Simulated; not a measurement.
# Geometry relaxation of BaTiO3 (part 1 of 3)

- system: BaTiO3 (interface cell, 30 atoms in the cell)
- method: DFT PBEsol, scalar-relativistic, plane waves, PAW, no spin polarisation

The structure derives from an entry of the Crystallography Open Database. It belongs to a series of runs on one base structure; here: symmetric tilt boundary Sigma 3 (1 1 1), mirror on a plane, shift [0, 0]. Figures and captions count atoms from 1; the log counts them from 0 in places.

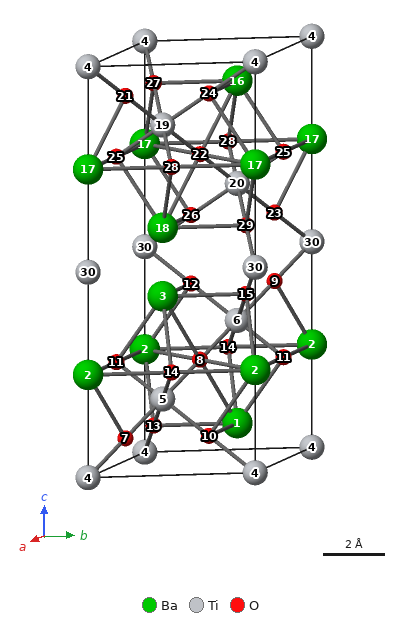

Figure 1. The input geometry (ball-and-stick view of the cell of the calculation, seen slightly off an axis; atoms are numbered from 1 in the order of the input). An atom can appear more than once, as a periodic image.

## Results in brief

```tsv
quantity	value
outcome	converged
electrons treated	240
free energy	−60158.2027 eV
Fermi energy	11.000 eV
gap on the k-point mesh	1.62 eV
final volume	390.54 Å³
largest force (length of the vector) at the end	0.008 eV/Å
hardware	4 threads of AMD EPYC (Zen 5), 32 GiB of memory available, shared host
wall time	84 s (CPU time 5.4 min)
peak memory	1.9 GiB
```

## Input
```yaml
crystal:
  lattice:
    - [5.6142412921, 0.0, 0.0]
    - [-2.8071206461, 4.862075582, 0.0]
    - [0.0, 0.0, 13.7520264586]
  atoms:
    - { symbol: Ba, position: [0.3333333333, 0.6666666667, 0.0833333333] }
    - { symbol: Ba, position: [1.0, 1.0, 0.25] }
    - { symbol: Ba, position: [0.6666666667, 0.3333333333, 0.4166666667] }
    - { symbol: Ti, position: [0.0, 0.0, 0.0] }
    - { symbol: Ti, position: [0.6666666667, 0.3333333333, 0.1666666667] }
    - { symbol: Ti, position: [0.3333333333, 0.6666666667, 0.3333333333] }
    - { symbol: O, position: [0.8333333333, 0.1666666667, 0.0833333333] }
    - { symbol: O, position: [0.5, 0.5, 0.25] }
    - { symbol: O, position: [0.1666666667, 0.8333333333, 0.4166666667] }
    - { symbol: O, position: [0.8333333333, 0.6666666667, 0.0833333333] }
    - { symbol: O, position: [0.5, 0.0, 0.25] }
    - { symbol: O, position: [0.1666666667, 0.3333333333, 0.4166666667] }
    - { symbol: O, position: [0.3333333333, 0.1666666667, 0.0833333333] }
    - { symbol: O, position: [0.0, 0.5, 0.25] }
    - { symbol: O, position: [0.6666666667, 0.8333333333, 0.4166666667] }
    - { symbol: Ba, position: [0.3333333333, 0.6666666667, 0.9166666667] }
    - { symbol: Ba, position: [1.0, 1.0, 0.75] }
    - { symbol: Ba, position: [0.6666666667, 0.3333333333, 0.5833333333] }
    - { symbol: Ti, position: [0.6666666667, 0.3333333333, 0.8333333333] }
    - { symbol: Ti, position: [0.3333333333, 0.6666666667, 0.6666666667] }
    - { symbol: O, position: [0.8333333333, 0.1666666667, 0.9166666667] }
    - { symbol: O, position: [0.5, 0.5, 0.75] }
    - { symbol: O, position: [0.1666666667, 0.8333333333, 0.5833333333] }
    - { symbol: O, position: [0.8333333333, 0.6666666667, 0.9166666667] }
    - { symbol: O, position: [0.5, 0.0, 0.75] }
    - { symbol: O, position: [0.1666666667, 0.3333333333, 0.5833333333] }
    - { symbol: O, position: [0.3333333333, 0.1666666667, 0.9166666667] }
    - { symbol: O, position: [0.0, 0.5, 0.75] }
    - { symbol: O, position: [0.6666666667, 0.8333333333, 0.5833333333] }
    - { symbol: Ti, position: [0.0, 0.0, 0.5] }
basis:
  ecutwfc: 420
kpoints:
  mp_grid: { grid: [6, 6, 2] }
hamiltonian:
  xc: pbesol
scf:
  occupations: { method: gaussian, width: 0.05 }
output:
  forces: true
  stress: true
  eigenvalues: true
  populations: true
  write_density: true
  write_potential: true
  elf: true
  volumetric_format: npy
relax:
  adjacent_minimum: "off"
  f_tol: 0.02
  max_steps: 60
  cell: { fix: [a, b, alpha, beta, gamma], stress_tol: 0.1 }
```

Command:
```bash
dft run input.yaml --threads 4 --pin off --max-ram 11264MiB --backend cpu --events-out ev --progress --plain --runs-dir out
```

## Log
```
Engine: dft, x86_64-unknown-linux-gnu
Pseudopotentials: kind: paw
Pseudopotential: Ba, paw, valence charge 10, recommended cutoff 420 eV (normal), Ba.paw
Pseudopotential: Ti, paw, valence charge 12, recommended cutoff 420 eV (normal), Ti.paw
Pseudopotential: O, paw, valence charge 6, recommended cutoff 420 eV (normal), O.paw
Functional definition: PBEsol
  exchange = pbesol_x
  correlation = pbesol_c
Crystal: 30 atoms, lattice volume = 375.387 Å³
Basis set: ecut = 420 eV, 7341 PW (Γ), exchange–correlation on 80×80×192 points (8 copies of the dense FFT grid, shifted against one another)
Bands: 150, of which v1, the nominal top of the filled ones, is band 120 counted from 1 (119 counted from 0)
Symmetry: 24 space group operations
Space group: P63/mmc (ITA 194), of the structure as read, at distance tolerance 7.2e-5 Å
k-points: 14 of 72
Non-local potential: Ba, projectors of the file, l = 0: 3, l = 1: 2, l = 2: 2, l = 3: 2
Non-local potential: Ti, projectors of the file, l = 0: 3, l = 1: 2, l = 2: 3, l = 3: 1
Non-local potential: O, projectors of the file, l = 0: 2, l = 1: 2, l = 2: 1
PAW form: soft (Blöchl's): semilocal exchange-correlation on the pseudo side does not see the compensation charge
PAW frozen core: Ba, regenerated for the run's functional, and the local potential with it (the file was generated under x = pbe(κ = 0.804, μ = 0.2195149727645171), c = pbe(β = 0.06672455060314922))
PAW frozen core: Ti, regenerated for the run's functional, and the local potential with it (the file was generated under x = pbe(κ = 0.804, μ = 0.2195149727645171), c = pbe(β = 0.06672455060314922))
PAW frozen core: O, regenerated for the run's functional, and the local potential with it (the file was generated under x = pbe(κ = 0.804, μ = 0.2195149727645171), c = pbe(β = 0.06672455060314922))
PAW one-centre angular grid: Ba, 194 points (default); XC on 64 Gauss nodes
PAW one-centre angular grid: Ti, 590 points (default); XC on 64 Gauss nodes
PAW one-centre angular grid: O, 110 points (default); XC on 64 Gauss nodes
Initial density: superposition of atomic densities (neutral atoms: chi_scale 0, normalization atom), corrected by the library's trained network
Initial wavefunctions: pseudopotential atomic-orbital guess
Functional: x = pbesol(κ = 0.804, μ = 0.12345679012345678), c = pbesol(β = 0.046)
SCF iter   1: F=—  HF=-60181.252440 eV  |F-HF|=—  |Δ(HF+E_count)|=         —  Δρ=1.90e-1  dr2=3.25e2  ethr=1.77e-3  ⟨swp⟩=11.2  Hψ=13057  notcnv=0  defer=103
preconditioner: auto → Kerker (q_TF=auto, 2.532 Å⁻¹)  [metal: Δε(μ)=0.024 eV  Ē_g=10.299 eV  σ=0.050 eV  W_gap=0.26  n_scr=94 (ndim 8)  ℏωp=25.7 eV  f_vac=0.008  D(μ)=4.25/eV (n_scr^D=24)]
SCF iter   2: F=—  HF=-60151.853075 eV  |F-HF|=—  |Δ(HF+E_count)|=    2.94e1  Δρ=5.40e-2  dr2=2.86e1  ethr=1.77e-3  ⟨swp⟩=4.2  Hψ=4736  notcnv=0  defer=326
preconditioner: auto → Resta (q_TF=auto, 2.532 Å⁻¹)  ε∞=6.3  [insulator: Δε(μ)=0.581 eV  Ē_g=11.293 eV  σ=0.050 eV  W_gap=1.00  n_scr=94 (ndim 8)  ℏωp=26.0 eV  f_vac=0.005  D(μ)=0.00/eV (n_scr^D=0)  ε∞_Penn≈6.3]
SCF iter   3: F=—  HF=-60146.970174 eV  |F-HF|=—  |Δ(HF+E_count)|=    4.88e0  Δρ=2.79e-2  dr2=1.00e1  ethr=1.77e-3  ⟨swp⟩=4.7  Hψ=3890  notcnv=0  defer=328
SCF iter   4: F=—  HF=-60144.737247 eV  |F-HF|=—  |Δ(HF+E_count)|=    2.23e0  Δρ=1.03e-2  dr2=1.26e0  ethr=1.77e-3  ⟨swp⟩=5.4  Hψ=3487  notcnv=0  defer=330
SCF iter   5: F=—  HF=-60144.481779 eV  |F-HF|=—  |Δ(HF+E_count)|=   2.55e-1  Δρ=5.86e-3  dr2=2.69e-1  ethr=5.24e-4  ⟨swp⟩=5.4  Hψ=3481  notcnv=0  defer=331
SCF iter   6: F=—  HF=-60144.413283 eV  |F-HF|=—  |Δ(HF+E_count)|=   6.85e-2  Δρ=2.31e-3  dr2=5.01e-2  ethr=1.12e-4  ⟨swp⟩=5.9  Hψ=3919  notcnv=0  defer=328
SCF iter   7: F=—  HF=-60144.398645 eV  |F-HF|=—  |Δ(HF+E_count)|=   1.46e-2  Δρ=1.03e-3  dr2=9.42e-3  ethr=2.09e-5  ⟨swp⟩=4.1  Hψ=3384  notcnv=0  defer=328
SCF iter   8: F=—  HF=-60144.395556 eV  |F-HF|=—  |Δ(HF+E_count)|=   3.09e-3  Δρ=3.58e-4  dr2=9.67e-4  ethr=3.92e-6  ⟨swp⟩=2.4  Hψ=3519  notcnv=0  defer=328
SCF iter   9: F=—  HF=-60144.395254 eV  |F-HF|=—  |Δ(HF+E_count)|=   3.02e-4  Δρ=1.33e-4  dr2=1.44e-4  ethr=4.03e-7  ⟨swp⟩=2.6  Hψ=3329  notcnv=0  defer=327
SCF iter  10: F=—  HF=-60144.395207 eV  |F-HF|=—  |Δ(HF+E_count)|=   4.72e-5  Δρ=1.77e-5  dr2=1.18e-6  ethr=6.01e-8  ⟨swp⟩=2.0  Hψ=3140  notcnv=0  defer=327
SCF iter  11: F=—  HF=-60144.394894 eV  |F-HF|=—  |Δ(HF+E_count)|=   3.13e-4  Δρ=5.34e-6  dr2=1.29e-7  ethr=4.90e-10  ⟨swp⟩=2.1  Hψ=3759  notcnv=0  defer=328
SCF iter  12: F=-60144.394894 eV  HF=-60144.394894 eV  |F-HF|=2.55e-9  |Δ(HF+E_count)|=   4.67e-8  Δρ=1.88e-6  dr2=1.67e-8  ethr=4.17e-11  ⟨swp⟩=23.7  Hψ=24387  notcnv=0
SCF 1 converged in 12 iterations: F = -60144.394894 eV  dr2 = 1.67e-8
  greatest PAW one-centre occupation: 0.999 electrons in one spin orbital (limit 2), on the Ti atom at site 19 (counted from 0), in its partial waves of l = 0
relax step   1: F+E_penalty+E_count = -60144.39489445 eV  Δ(F+E_penalty+E_count) = +0.000e0 eV  max|allowed force component| = 2.075e1 eV/Å  Δτ_max = 0.0000 Å  P = +10.114 GPa  Ω = 375.387 Å³  fix = [a, b, alpha, beta, gamma]  reactions: a -6.710, b -6.710 GPa  (12 SCF iters, dr2 threshold 1.00e-7 eV, accepted)
Crystal: 30 atoms, lattice volume = 381.824 Å³
Basis set: ecut = 420 eV, 7439 PW (Γ), exchange–correlation on 80×80×192 points (8 copies of the dense FFT grid, shifted against one another)
Initial density: handed on by an earlier stage of this run
Initial wavefunctions: those handed on with the density
iter 1 solved again at ethr=1.75e-3 eV; its pass at ethr=3.10e-3 eV (dr2=4.20e0 eV) is discarded
SCF iter   1: F=—  HF=-60155.915283 eV  |F-HF|=—  |Δ(HF+E_count)|=         —  Δρ=1.86e-2  dr2=4.20e0  ethr=1.75e-3  ⟨swp⟩=5.6  Hψ=13157  notcnv=0
preconditioner: auto → Resta (q_TF=auto, 2.525 Å⁻¹)  ε∞=6.2  [insulator: Δε(μ)=1.042 eV  Ē_g=11.420 eV  σ=0.050 eV  W_gap=1.00  n_scr=94 (ndim 8)  ℏωp=26.1 eV  f_vac=0.006  D(μ)=0.00/eV (n_scr^D=0)  ε∞_Penn≈6.2]
SCF iter   2: F=—  HF=-60155.178901 eV  |F-HF|=—  |Δ(HF+E_count)|=   7.36e-1  Δρ=9.13e-3  dr2=1.19e0  ethr=1.75e-3  ⟨swp⟩=3.9  Hψ=3635  notcnv=0  defer=36
SCF iter   3: F=—  HF=-60154.880559 eV  |F-HF|=—  |Δ(HF+E_count)|=   2.98e-1  Δρ=2.01e-3  dr2=2.48e-2  ethr=4.96e-4  ⟨swp⟩=3.0  Hψ=3594  notcnv=0  defer=182
SCF iter   4: F=—  HF=-60154.877668 eV  |F-HF|=—  |Δ(HF+E_count)|=   2.89e-3  Δρ=7.92e-4  dr2=2.29e-3  ethr=1.03e-5  ⟨swp⟩=2.0  Hψ=3634  notcnv=0  defer=186
SCF iter   5: F=—  HF=-60154.877573 eV  |F-HF|=—  |Δ(HF+E_count)|=   9.49e-5  Δρ=1.61e-4  dr2=1.27e-4  ethr=9.55e-7  ⟨swp⟩=2.1  Hψ=3183  notcnv=0  defer=186
SCF iter   6: F=—  HF=-60154.877596 eV  |F-HF|=—  |Δ(HF+E_count)|=   2.37e-5  Δρ=8.59e-5  dr2=2.05e-5  ethr=5.29e-8  ⟨swp⟩=2.0  Hψ=3520  notcnv=0  defer=186
SCF iter   7: F=-60154.877595 eV  HF=-60154.877595 eV  |F-HF|=3.24e-7  |Δ(HF+E_count)|=   1.46e-6  Δρ=1.52e-5  dr2=1.40e-6  ethr=1.25e-9  ⟨swp⟩=20.2  Hψ=22035  notcnv=0
SCF 2 converged in 7 iterations: F = -60154.877595 eV  dr2 = 1.40e-6
[... from here on the iterations of each SCF are left out, up to the last one ...]
relax step   2: F+E_penalty+E_count = -60154.87759467 eV  Δ(F+E_penalty+E_count) = -1.048e1 eV  max|allowed force component| = 4.967e0 eV/Å  Δτ_max = 0.1973 Å  P = +0.696 GPa  Ω = 381.824 Å³  energy of the carried Pulay correction = -2.417e-2 eV  fix = [a, b, alpha, beta, gamma]  reactions: a -5.676, b -5.676 GPa  (7 SCF iters, dr2 threshold 3.00e-6 eV, accepted)
Crystal: 30 atoms, lattice volume = 386.750 Å³
Basis set: ecut = 420 eV, 7583 PW (Γ), exchange–correlation on 80×80×192 points (8 copies of the dense FFT grid, shifted against one another)
preconditioner: auto → Resta (q_TF=auto, 2.520 Å⁻¹)  ε∞=6.0  [insulator: Δε(μ)=1.431 eV  Ē_g=11.667 eV  σ=0.050 eV  W_gap=1.00  n_scr=94 (ndim 8)  ℏωp=26.2 eV  f_vac=0.011  D(μ)=0.00/eV (n_scr^D=0)  ε∞_Penn≈6.0]
SCF 3 converged in 8 iterations: F = -60157.037139 eV  dr2 = 1.87e-6
relax step   3: F+E_penalty+E_count = -60157.03713929 eV  Δ(F+E_penalty+E_count) = -2.160e0 eV  max|allowed force component| = 3.060e0 eV/Å  Δτ_max = 0.0914 Å  P = -2.086 GPa  Ω = 386.750 Å³  energy of the carried Pulay correction = -4.238e-2 eV  fix = [a, b, alpha, beta, gamma]  reactions: a -5.073, b -5.073 GPa  (8 SCF iters, dr2 threshold 3.00e-6 eV, accepted)
Crystal: 30 atoms, lattice volume = 388.423 Å³
Basis set: ecut = 420 eV, 7679 PW (Γ), exchange–correlation on 80×80×192 points (8 copies of the dense FFT grid, shifted against one another)
preconditioner: auto → Resta (q_TF=auto, 2.518 Å⁻¹)  ε∞=6.0  [insulator: Δε(μ)=1.458 eV  Ē_g=11.635 eV  σ=0.050 eV  W_gap=1.00  n_scr=94 (ndim 8)  ℏωp=26.1 eV  f_vac=0.011  D(μ)=0.00/eV (n_scr^D=0)  ε∞_Penn≈6.0]
SCF 4 converged in 8 iterations: F = -60157.699545 eV  dr2 = 7.86e-7
relax step   4: F+E_penalty+E_count = -60157.69954463 eV  Δ(F+E_penalty+E_count) = -6.624e-1 eV  max|allowed force component| = 1.571e0 eV/Å  Δτ_max = 0.0630 Å  P = -2.616 GPa  Ω = 388.423 Å³  energy of the carried Pulay correction = -4.852e-2 eV  fix = [a, b, alpha, beta, gamma]  reactions: a -4.480, b -4.480 GPa  (8 SCF iters, dr2 threshold 3.00e-6 eV, accepted)
Crystal: 30 atoms, lattice volume = 391.965 Å³
Basis set: ecut = 420 eV, 7703 PW (Γ), exchange–correlation on 80×80×192 points (8 copies of the dense FFT grid, shifted against one another)
preconditioner: auto → Resta (q_TF=auto, 2.514 Å⁻¹)  ε∞=6.0  [insulator: Δε(μ)=1.583 eV  Ē_g=11.663 eV  σ=0.050 eV  W_gap=1.00  n_scr=94 (ndim 8)  ℏωp=26.0 eV  f_vac=0.010  D(μ)=0.00/eV (n_scr^D=0)  ε∞_Penn≈6.0]
SCF 5 converged in 8 iterations: F = -60158.087221 eV  dr2 = 3.78e-7
relax step   5: F+E_penalty+E_count = -60158.08722051 eV  Δ(F+E_penalty+E_count) = -3.877e-1 eV  max|allowed force component| = 1.927e-1 eV/Å  Δτ_max = 0.1048 Å  P = -2.917 GPa  Ω = 391.965 Å³  energy of the carried Pulay correction = -6.142e-2 eV  fix = [a, b, alpha, beta, gamma]  reactions: a -3.446, b -3.446 GPa  (8 SCF iters, dr2 threshold 3.00e-6 eV, accepted)
Crystal: 30 atoms, lattice volume = 389.283 Å³
preconditioner: auto → Resta (q_TF=auto, 2.517 Å⁻¹)  ε∞=6.0  [insulator: Δε(μ)=1.632 eV  Ē_g=11.621 eV  σ=0.050 eV  W_gap=1.00  n_scr=94 (ndim 8)  ℏωp=26.1 eV  f_vac=0.010  D(μ)=0.00/eV (n_scr^D=0)  ε∞_Penn≈6.0]
SCF 6 converged in 7 iterations: F = -60158.119848 eV  dr2 = 1.18e-6
relax step   6: F+E_penalty+E_count = -60158.11984839 eV  Δ(F+E_penalty+E_count) = -3.263e-2 eV  max|allowed force component| = 3.099e-2 eV/Å  Δτ_max = 0.0133 Å  P = -1.955 GPa  Ω = 389.283 Å³  energy of the carried Pulay correction = -5.166e-2 eV  fix = [a, b, alpha, beta, gamma]  reactions: a -3.192, b -3.192 GPa  (7 SCF iters, dr2 threshold 3.00e-6 eV, accepted)
Crystal: 30 atoms, lattice volume = 389.835 Å³
preconditioner: auto → Resta (q_TF=auto, 2.516 Å⁻¹)  ε∞=6.0  [insulator: Δε(μ)=1.622 eV  Ē_g=11.615 eV  σ=0.050 eV  W_gap=1.00  n_scr=94 (ndim 8)  ℏωp=26.1 eV  f_vac=0.011  D(μ)=0.00/eV (n_scr^D=0)  ε∞_Penn≈6.0]
SCF 7 converged in 6 iterations: F = -60158.119010 eV  dr2 = 4.44e-7
  Residual-converged pass: ⟨swp⟩=1.0  Hψ=2156  notcnv=0  max |occ|·‖R‖ = 7.0e-9 eV (tolerance 1.0e-8 eV)  dr2=4.44e-7  dr2_onsite=2.79e-8  max |Δocc| = 9.0e-126
relax step   7: F+E_penalty+E_count = -60158.11900970 eV  Δ(F+E_penalty+E_count) = +8.387e-4 eV  max|allowed force component| = 4.543e-3 eV/Å  Δτ_max = 0.0028 Å  P = -2.174 GPa  Ω = 389.835 Å³  energy of the carried Pulay correction = -5.367e-2 eV  fix = [a, b, alpha, beta, gamma]  reactions: a -3.266, b -3.266 GPa  (6 SCF iters, dr2 threshold 6.75e-7 eV, accepted)
Initial wavefunctions: pseudopotential atomic-orbital guess (no wavefunctions were taken with the density)
preconditioner: auto → Resta (q_TF=auto, 2.516 Å⁻¹)  ε∞=6.0  [insulator: Δε(μ)=1.624 eV  Ē_g=11.615 eV  σ=0.050 eV  W_gap=1.00  n_scr=94 (ndim 8)  ℏωp=26.1 eV  f_vac=0.011  D(μ)=0.00/eV (n_scr^D=0)  ε∞_Penn≈6.0]
SCF 8 converged in 8 iterations: F = -60158.200887 eV  dr2 = 4.96e-10
relax step   8: F+E_penalty+E_count = -60158.20088663 eV  Δ(F+E_penalty+E_count) = -8.188e-2 eV  max|allowed force component| = 4.981e-3 eV/Å  Δτ_max = 0.0000 Å  P = -1.833 GPa  Ω = 389.835 Å³  fix = [a, b, alpha, beta, gamma]  reactions: a -3.083, b -3.083 GPa  stress off target by 6.66e-1 GPa on what of the cell is left free  SCF on the basis re-selected at this cell (its energy is not comparable with the rows above)  (8 SCF iters)
basis re-selected at this cell: Δ(F+E_penalty+E_count) = -8.188e-2 eV, ΔP = +0.341 GPa vs the last step (what re-selecting the basis moved, of the pressure what is left beyond the Pulay correction that the steps carried, after the strain that the cell walked since its last selection, with what the two solves' SCF thresholds leave and, on support functions, any second-order correction that the steps lacked; it is no measure of the basis error at this ecutwfc). This SCF's stress stands 6.66e-1 GPa from its target on what of the cell is left free (relax.cell.stress_tol is 1.00e-1 GPa) and its largest allowed force component is 4.98e-3 eV/Å (relax.f_tol is 2.00e-2 eV/Å): not within both, so this SCF does not close the relaxation
Crystal: 30 atoms, lattice volume = 390.537 Å³
preconditioner: auto → Resta (q_TF=auto, 2.516 Å⁻¹)  ε∞=6.0  [insulator: Δε(μ)=1.618 eV  Ē_g=11.602 eV  σ=0.050 eV  W_gap=1.00  n_scr=94 (ndim 8)  ℏωp=26.0 eV  f_vac=0.011  D(μ)=0.00/eV (n_scr^D=0)  ε∞_Penn≈6.0]
SCF 9 converged in 6 iterations: F = -60158.199823 eV  dr2 = 2.08e-7
```
